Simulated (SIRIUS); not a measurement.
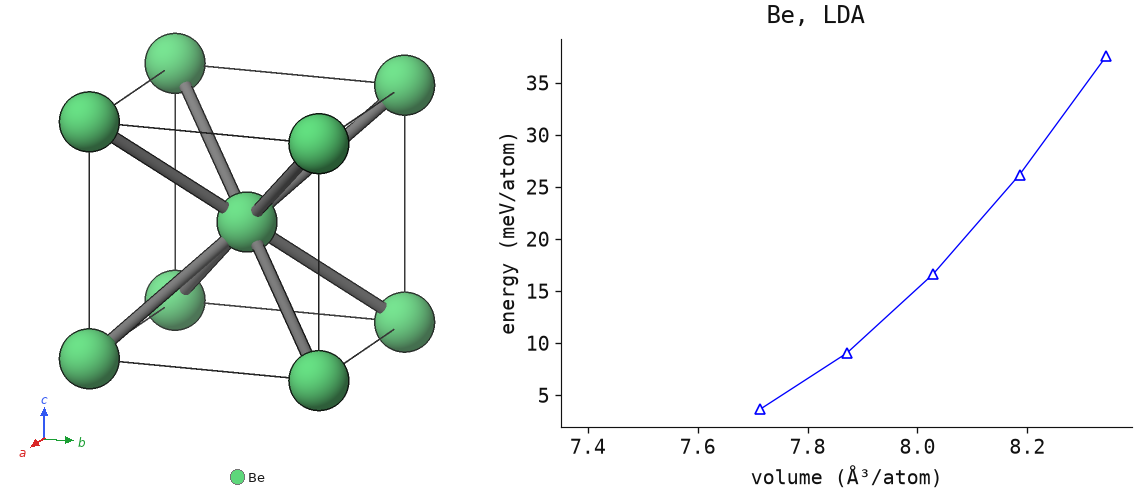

The plot gives the computed energy against volume for Be, space group Im-3m (No. 229). The conventional cell is drawn beside the plot.

Cell as given: a = 2.170 Å, b = 2.170 Å, c = 2.170 Å, α = 109.47°, β = 109.47°, γ = 109.47°; 1 atom.

Method: all-electron LAPW DFT, spinors without magnetism; energies at scaled volumes of the given cell, shape and fractions fixed, counted from the fit's minimum, third-order Birch-Murnaghan fit (SIRIUS 7.12.0). Level: LDA, spin-orbit coupling, no spin polarisation.

k mesh 15×15×15; occupations cold smearing; smearing width 0.1 eV; potentials all electron FP LAPW; program settings basis apw+lo standard, gk cutoff 3.42 1/bohr, pw cutoff 20 1/bohr.

The points at volume 7.3989 Å³/atom and 7.5563 Å³/atom are left out of the plot. What values does the calculation give there?

| volume (Å³/atom) | energy (meV/atom) |
| --- | --- |
| 7.3989 | 0.15 |
| 7.5563 | 0.60 |

Timing: the LDA equation of state with spin-orbit coupling behind this took 2.1 min on one thread of Arm Neoverse V1. The host was shared with other jobs, which can slow a run.
